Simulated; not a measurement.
# Magnetic order in a calculation of GdMg₃

GdMg₃, cubic, space group Fm3̄m (No. 225). Collinear spins, PBEsol+U. Arrows show the moments; their direction in space is only a way to draw them. Other atoms are drawn small. Thin lines mark a cell that repeats in the calculation.

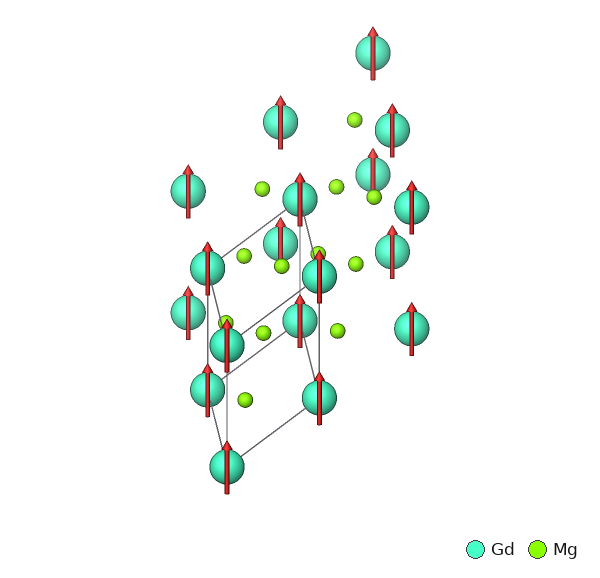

The Gd atoms carry 7.19 μB each, as the program attributes them to the atoms. The cell that ran holds one such atom, so the moments of all Gd atoms are parallel by construction. One run doesn't tell whether another order has a lower energy.

Cost of the run (SCF, PBEsol+U, spin-polarised, GdMg3, 4 atoms, k-mesh 10×10×10, cutoff 420 eV): 6.6 s of wall time on 4 threads of Arm Neoverse V1, shared host.
